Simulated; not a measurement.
# Single-point calculation, with input and output: NbRu

NbRu (P4/mmm, 2 atoms in the cell), computed with DFT, PBE, all-electron LAPW, scalar-relativistic, no spin polarisation.

The structure derives from an entry of the Crystallography Open Database. It belongs to a series of runs on one base structure; here: no spin polarisation, LAPW. Figures and captions count atoms from 1; the log counts them from 0 in places.

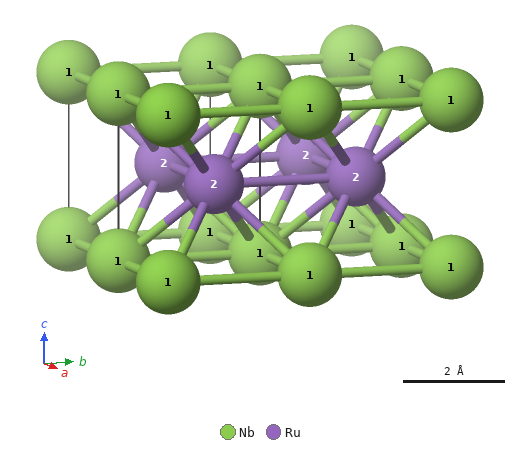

Fig. 1: The structure (ball-and-stick view of the cell of the calculation, repeated 2 × 2 × 1, seen slightly off an axis; atoms are numbered from 1 in the order of the input).

**The input**
```yaml
crystal:
  lattice:
    - [3.0, 0.0, 0.0]
    - [0.0, 3.0, 0.0]
    - [0.0, 0.0, 3.38]
  atoms:
    - { symbol: Nb, position: [0.0, 0.0, 0.0] }
    - { symbol: Ru, position: [0.5, 0.5, 0.5] }
kpoints:
  mp_grid: { grid: [13, 13, 11] }
scf:
  occupations: { method: fermi_dirac, width: 0.05 }
  lower_state_search: "off"
hamiltonian:
  xc: pbe
  pseudopotentials: { kind: all_electron, lapw: { basis_error: 0.0005 } }
output:
  forces: true
  stress: true
  eigenvalues: false
  populations: true
  dos: { projected: true, de: 0.1, e_range: [-8, 5] }
```

Run on 1 thread of Arm Neoverse V1, 24 GiB of memory available, shared host.

Command:
```bash
dft run input.yaml --threads 1 --pin off --max-ram 3072MiB --backend cpu --events-out ev --progress --plain --runs-dir out
```

**Log**
```
settings of this run that can trade accuracy for cost: output.eigenvalues: false. Do not mix this run's numbers with those of runs without the same settings; the input reference describes each key
Nb: projections on atomic orbitals take those of the free atom 1s2 2s2 2p6 3s2 3p6 3d10 4s2 4p6 4d4 5s1, of charge +0.00 (hamiltonian.pseudopotentials.projection_atoms)
Ru: projections on atomic orbitals take those of the free atom 1s2 2s2 2p6 3s2 3p6 3d10 4s2 4p6 4d7 5s1, of charge +0.00 (hamiltonian.pseudopotentials.projection_atoms)
LAPW: plane waves up to 8.497 Å⁻¹, error target 5.0e-4 eV per atom; small_component_spin mean_spin; Nb in spheres of 1.330 Å, 31 of its electrons in bands, Dirac shells []; Ru in spheres of 1.383 Å, 26 of its electrons in bands, Dirac shells [] (how accurate: hamiltonian.pseudopotentials.lapw.basis_error, Limitations)
Engine: dft, aarch64-unknown-linux-gnu
Pseudopotentials: kind: all_electron
Pseudopotential: Nb, LAPW, valence charge 31, lapw/all_electron/scalar/gaussian/Nb, Koelling and Harmon's equation, gaussian nucleus
Pseudopotential: Ru, LAPW, valence charge 26, lapw/all_electron/scalar/gaussian/Ru, Koelling and Harmon's equation, gaussian nucleus
Functional definition: PBE
  parameter kappa = 0.804
  parameter beta = 0.06672455060314922
  exchange = pbe_x(kappa = kappa, mu = beta*pi^2/3)
  correlation = pbe_c(beta = beta)
Crystal: 2 atoms, lattice volume = 30.420 Å³
Basis set: ecut = 275.0572418441455 eV, 305 PW (Γ), exchange–correlation at level 2
Bands: 35, of which v1, the nominal top of the filled ones, is band 29 counted from 1 (28 counted from 0)
Symmetry: 16 space group operations
Space group: P4/mmm (ITA 123), of the structure as read, at distance tolerance 3.1e-5 Å
k-points: 168 of 1859
Non-local potential: Nb, projectors of the file, none
Non-local potential: Ru, projectors of the file, none
Initial density: superposition of atomic densities (chi_scale 0.1, normalization cell, long waves kept (reshape's long-wave potential 0.00 eV rms))
Initial wavefunctions: plane waves of lowest kinetic energy (no species holds an atomic orbital)
Functional: x = pbe(κ = 0.804, μ = 0.2195149727645171), c = pbe(β = 0.06672455060314922)
iter 1 solved again at ethr=1.54e-3 eV; its pass at ethr=1.00e-1 eV (dr2=8.80e-1 eV) is discarded
SCF iter   1: F=—  HF=-227242.272989 eV  |F-HF|=—  |Δ(HF+E_count)|=         —  Δρ=5.41e-2  dr2=8.81e-1  ethr=1.54e-3  ⟨swp⟩=2.1  Hψ=36225  notcnv=0
preconditioner: auto → Kerker (q_TF=auto, 3.029 Å⁻¹)  [metal: Δε(μ)=0.008 eV  Ē_g=7.811 eV  σ=0.050 eV  W_gap=0.04  n_scr=18 (ndim 8)  ℏωp=24.3 eV  f_vac=0.000  D(μ)=2.02/eV (n_scr^D=18)]
SCF iter   2: F=—  HF=-227241.395507 eV  |F-HF|=—  |Δ(HF+E_count)|=   8.77e-1  Δρ=3.87e-2  dr2=8.14e-1  ethr=1.54e-3  ⟨swp⟩=2.1  Hψ=17630  notcnv=0
SCF iter   3: F=—  HF=-227241.444766 eV  |F-HF|=—  |Δ(HF+E_count)|=   4.93e-2  Δρ=3.13e-2  dr2=3.95e-1  ethr=1.43e-3  ⟨swp⟩=2.0  Hψ=15987  notcnv=0
SCF iter   4: F=—  HF=-227241.246896 eV  |F-HF|=—  |Δ(HF+E_count)|=   1.98e-1  Δρ=1.60e-2  dr2=1.29e-1  ethr=6.93e-4  ⟨swp⟩=2.0  Hψ=17314  notcnv=0
iter 5 solved again at ethr=9.17e-6 eV; its pass at ethr=2.26e-4 eV (dr2=5.23e-3 eV) is discarded
SCF iter   5: F=—  HF=-227241.236530 eV  |F-HF|=—  |Δ(HF+E_count)|=         —  Δρ=3.86e-3  dr2=5.22e-3  ethr=9.17e-6  ⟨swp⟩=2.0  Hψ=27915  notcnv=0
the basis was enlarged: its passes take 495.0 KiB over the memory plan, 1 of 1 planned eigensolver slots
SCF iter   6: F=—  HF=-227241.237555 eV  |F-HF|=—  |Δ(HF+E_count)|=   1.03e-3  Δρ=1.26e-3  dr2=7.43e-4  ethr=9.16e-6  ⟨swp⟩=2.0  Hψ=17326  notcnv=0
SCF iter   7: F=—  HF=-227241.237526 eV  |F-HF|=—  |Δ(HF+E_count)|=   2.94e-5  Δρ=5.26e-4  dr2=1.49e-4  ethr=1.30e-6  ⟨swp⟩=2.0  Hψ=17325  notcnv=0
SCF iter   8: F=—  HF=-227241.237507 eV  |F-HF|=—  |Δ(HF+E_count)|=   1.89e-5  Δρ=1.33e-4  dr2=9.83e-6  ethr=2.61e-7  ⟨swp⟩=2.0  Hψ=17325  notcnv=0
SCF iter   9: F=—  HF=-227241.237504 eV  |F-HF|=—  |Δ(HF+E_count)|=   2.98e-6  Δρ=3.02e-5  dr2=3.23e-7  ethr=1.72e-8  ⟨swp⟩=2.0  Hψ=17325  notcnv=0
SCF iter  10: F=-227241.237504 eV  HF=-227241.237504 eV  |F-HF|=4.33e-8  |Δ(HF+E_count)|=   9.14e-9  Δρ=1.25e-5  dr2=6.44e-8  ethr=5.67e-10  ⟨swp⟩=2.0  Hψ=17325  notcnv=0
SCF 1 converged in 10 iterations: F = -227241.237504 eV  dr2 = 6.44e-8
```

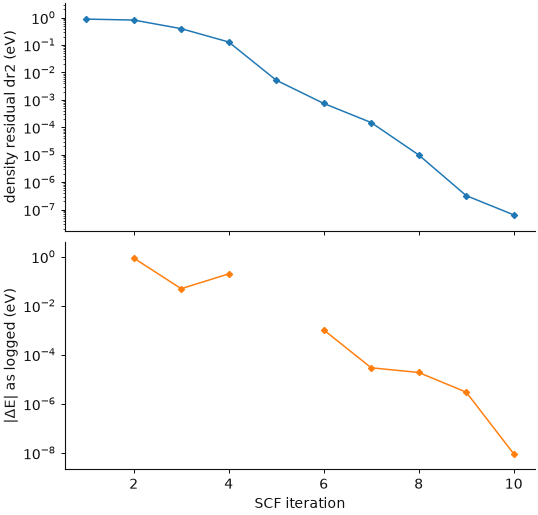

Fig. 2: Convergence of the self-consistent field: density residual dr2 and size of the energy change against the SCF iteration. The residual falls at every step.

```
the search or the solves at the SCF's close seem to have found levels that the self-consistency loop had missed (the run counts 1). By its estimate they hold under 1e-12 electrons; where the run keeps them, the occupations were computed again with them
SCF converged after 10 iterations
Free energy (F): -227241.237504 eV
Harris-Foulkes:  -227241.237504 eV  (|F-HF|=4.33e-8)
Internal energy: -227241.219176 eV  (E = F + TS)
E sigma→0 (E₀):  -227241.228340 eV
Entropy (-TS):   -0.018328 eV (-9.164 meV/atom)
Fermi energy:    23.982211 eV
--- Per-component energies (eV) ---
  E_band       = -6935.161704
  E_kinetic    = 235760.008423
  E_xc         = -6883.001085
  E_electrostatic = -456118.226514  (all electrons and nuclei)
  E_smearing   = -0.018328  (= −TS)
  E_closure    = 0.000000  (closes the sum)
  E_atoms      = -227221.492013  (free atoms, spherical and without spin; not in F)
  Σ components = -227241.237504   (vs F -227241.237504, Δ=0.00e0)
  Basis errors (estimates in eV, not in F): energy 1.2e-4 per atom: plane waves 9.5e-5 (4.9e-5 summed), levels above the bands 2.0e-90, relativity 3.7e-8, radial functions 2.0e-5, core shells 3.8e-7; eigenvalues (radial functions only) 1.8e-6; not estimated: angular momenta, meshes, grids; target (lapw.basis_error) 5.0e-4; muffin-tin radii Nb 1.330 Å, Ru 1.383 Å
--- Forces (eV/Å), atoms counted from 1 ---
  atom   1  Nb    -0.00000000    -0.00000000     0.00000000
  atom   2  Ru    -0.00000000     0.00000000     0.00000000
  max |Σ_I F_I| component: 7.49e-30 eV/Å
--- Stress (GPa, compression-positive) ---
       13.396256       0.000000       0.000000
        0.000000      13.396256       0.000000
        0.000000       0.000000      11.691314
  P = ⅓ Tr σ = 12.8279 GPa (128.279 kbar)
--- Band table (eV; the first three rows and the last of 168) ---
  k-point 0: bands = ["-411.6648", "-319.5477", "-319.5477", "-319.5474", "-245.6582", "-245.6422", "-245.6243", "-245.6243", "-245.5978", "-169.1404", "-169.1366", "-169.1313", "-169.1273", "-169.1273", "-48.8701", "-31.3023", "-18.9021", "-18.8079", "-18.8079", "-7.2732", "-7.0756", "-7.0756", "16.4985", "18.0536", "18.3142", "21.6109", "21.6109", "22.6252", "24.2264", "25.7063", "27.8072", "28.0055", "28.0055", "30.9439", "34.0559"]
  k-point 1: bands = ["-411.6648", "-319.5477", "-319.5477", "-319.5474", "-245.6582", "-245.6422", "-245.6243", "-245.6243", "-245.5978", "-169.1404", "-169.1366", "-169.1313", "-169.1273", "-169.1273", "-48.8698", "-31.3020", "-18.9040", "-18.8072", "-18.8072", "-7.2942", "-7.0766", "-7.0766", "16.6575", "18.1721", "18.3915", "21.6433", "21.6433", "22.6692", "24.0394", "25.6812", "27.6376", "27.6376", "27.7165", "30.5154", "34.5952"]
  k-point 2: bands = ["-411.6648", "-319.5477", "-319.5477", "-319.5474", "-245.6582", "-245.6422", "-245.6243", "-245.6243", "-245.5978", "-169.1404", "-169.1366", "-169.1313", "-169.1273", "-169.1273", "-48.8690", "-31.3010", "-18.9090", "-18.8051", "-18.8051", "-7.3503", "-7.0794", "-7.0794", "17.1149", "18.5038", "18.6200", "21.7426", "21.7426", "22.7940", "23.5317", "25.5767", "26.8137", "26.8137", "27.4689", "29.4843", "35.9269"]
  k-point 167: bands = ["-411.6648", "-319.5477", "-319.5477", "-319.5474", "-245.6582", "-245.6422", "-245.6243", "-245.6243", "-245.5978", "-169.1404", "-169.1366", "-169.1313", "-169.1273", "-169.1273", "-48.8375", "-31.1693", "-18.9701", "-18.9695", "-18.9061", "-7.6334", "-7.6318", "-7.3900", "20.2127", "20.4385", "20.6767", "20.8868", "21.5629", "21.5758", "23.7766", "24.5819", "27.1406", "28.2859", "32.1894", "33.6992", "34.3413"]
--- Löwdin populations: 2 sites ---
  site symbol       q [e]
     0     Nb     40.8842
     1     Ru     43.9773
  spilling = 0.001630 (of n_electrons = 85.000000)
settings of this run that can trade accuracy for cost: output.eigenvalues: false. Do not mix this run's numbers with those of runs without the same settings; the input reference describes each key
```

**File populations.tsv**
```
# site	symbol	l	j	q
# orbitals = lowdin
# n_electrons = 85.000000
# spilling = 0.001630
# projection_atom_Nb: 1s2 2s2 2p6 3s2 3p6 3d10 4s2 4p6 4d4 5s1
# projection_atom_Ru: 1s2 2s2 2p6 3s2 3p6 3d10 4s2 4p6 4d7 5s1
0	Nb	0_1S	-	1.999996
0	Nb	0_2S	-	1.999808
0	Nb	0_3S	-	1.996610
0	Nb	0_4S	-	1.937593
0	Nb	0_5S	-	0.759203
0	Nb	1_2P	-	6.000000
0	Nb	1_3P	-	5.999924
0	Nb	1_4P	-	5.986535
0	Nb	2_3D	-	9.999969
0	Nb	2_4D	-	4.204533
1	Ru	0_1S	-	1.999995
1	Ru	0_2S	-	1.999780
1	Ru	0_3S	-	1.996376
1	Ru	0_4S	-	1.943329
1	Ru	0_5S	-	0.751598
1	Ru	1_2P	-	5.999999
1	Ru	1_3P	-	5.999894
1	Ru	1_4P	-	5.984875
1	Ru	2_3D	-	9.999980
1	Ru	2_4D	-	7.301426
```

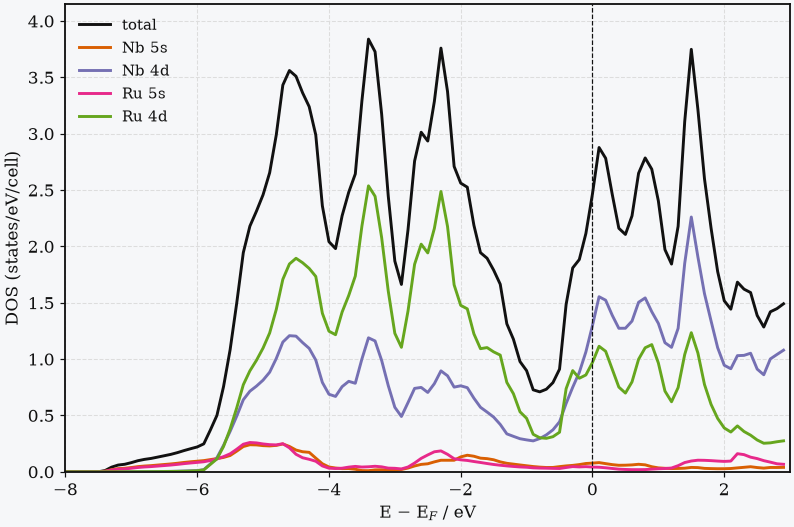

Fig. 3: Density of states (projected on atomic shells), with energies from the Fermi level. There are states at the Fermi level: a metal at this level of theory.

**Key numbers**

```tsv
quantity	value
outcome	converged
space group (tolerance 0.01 Å)	P4/mmm (123)
electrons in bands (core shells apart)	57
free energy	−227241.2375 eV
Fermi energy	23.982 eV
pressure	12.83 GPa
electronic character	metal
largest force (length of the vector)	under 0.001 eV/Å
wall time	66 s
peak memory	0.72 GiB
```

The cell is under a pressure of 12.8 GPa at this level, so it is not at its equilibrium volume.
